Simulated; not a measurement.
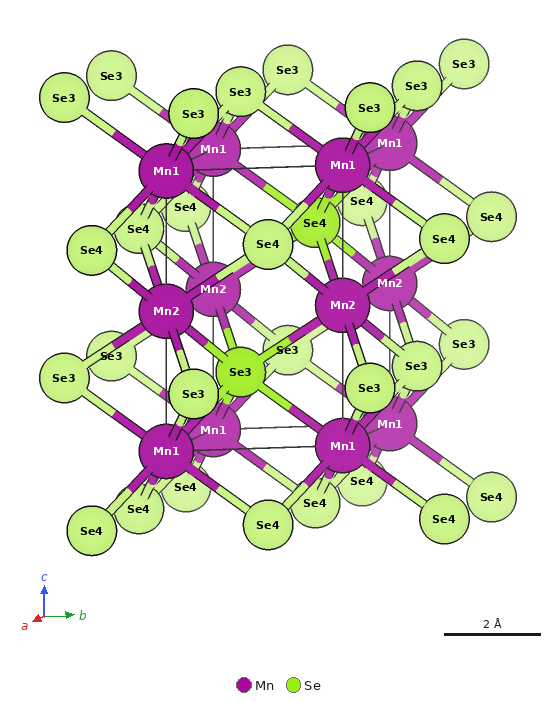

*The input geometry (ball-and-stick view of the cell of the calculation, seen slightly off an axis; neighbours outside the cell are drawn fainter; atoms are numbered from 1 in the order of the input).*

Near neighbours in the crystal (not all of them lie inside the picture): Mn has 6 Se at 2.65 Å; Se has 6 Mn at 2.65 Å.

# Single-point calculation of MnSe (part 1 of 2)

- system: MnSe (P6₃/mmc, 4 atoms in the cell)
- method: DFT, PBE, plane waves, PAW, spin-polarised

The structure derives from a Materials Project entry. Some settings of this run were made unusual or wrong on purpose. Figures and captions count atoms from 1; the log counts them from 0 in places.

### Input
```yaml
crystal:
  lattice:
    - [3.8072097597, 0.0, 0.0]
    - [-1.9036048799, 3.2971403694, 0.0]
    - [0.0, 0.0, 5.8916928484]
  atoms:
    - { symbol: Mn, position: [0.0, 0.0, 0.0], spin: 4.0 }
    - { symbol: Mn, position: [0.0, 0.0, 0.5], spin: 4.0 }
    - { symbol: Se, position: [0.6666666667, 0.3333333333, 0.25] }
    - { symbol: Se, position: [0.3333333333, 0.6666666667, 0.75] }
magnetization:
  spin_polarized: true
kpoints:
  mp_grid: { grid: [10, 10, 6] }
scf:
  occupations: { method: fermi_dirac, width: 0.05 }
  mixing: { algorithm: anderson, beta: 0.001, ndim: 1 }
  max_iter: 50
hamiltonian:
  xc: pbe
  pseudopotentials: { kind: paw }
output:
  forces: true
  stress: true
  eigenvalues: true
  populations: true
```

Machine: 2 threads of Arm Neoverse V2, 24 GiB of memory available, shared host.

Launched with:
```bash
dft run input.yaml --threads 2 --pin off --max-ram 6144MiB --backend cpu --events-out ev --progress --plain --runs-dir out
```

### The program's output
```
Engine: dft, aarch64-unknown-linux-gnu
Pseudopotentials: kind: paw
Pseudopotential: Mn, paw, valence charge 15, recommended cutoff 420 eV (normal), Mn.paw
Pseudopotential: Se, paw, valence charge 16, recommended cutoff 420 eV (normal), Se.paw
Functional definition: PBE
  parameter kappa = 0.804
  parameter beta = 0.06672455060314922
  exchange = pbe_x(kappa = kappa, mu = beta*pi^2/3)
  correlation = pbe_c(beta = beta)
Crystal: 4 atoms, lattice volume = 73.958 Å³
Basis set: ecut = 420 eV, 1459 PW (Γ), exchange–correlation on 54×54×80 points (8 copies of the dense FFT grid, shifted against one another)
Bands: 42, of which v1, the nominal top of the filled ones, is band 31 counted from 1 (30 counted from 0)
Symmetry: 24 space group operations
Space group: P63/mmc (ITA 194), of the structure as read, at distance tolerance 4.2e-5 Å
Magnetic group: BNS 194.263 (UNI 1493), of the structure as read, at distance tolerance 4.2e-5 Å
k-points: 56 of 600
Non-local potential: Mn, projectors of the file, l = 0: 3, l = 1: 2, l = 2: 3, l = 3: 1
Non-local potential: Se, projectors of the file, l = 0: 2, l = 1: 2, l = 2: 3, l = 3: 1
PAW form: soft (Blöchl's): semilocal exchange-correlation on the pseudo side does not see the compensation charge
PAW one-centre angular grid: Mn, 590 points (default); XC on 64 Gauss nodes
PAW one-centre angular grid: Se, 590 points (default); XC on 64 Gauss nodes
Initial density: superposition of atomic densities (chi_scale 0.1, normalization cell, long waves kept (reshape's long-wave potential 0.00 eV rms))
Starting moments: Σ|m| = 8 μB on 2 of 4 sites
Initial wavefunctions: pseudopotential atomic-orbital guess
Functional: x = pbe(κ = 0.804, μ = 0.2195149727645171), c = pbe(β = 0.06672455060314922)
```

Cost: the run behind this (4 atoms in its input) took 82 s (wall time) on 2 threads of Arm Neoverse V2. The machine was shared with other jobs. The program was a development build.
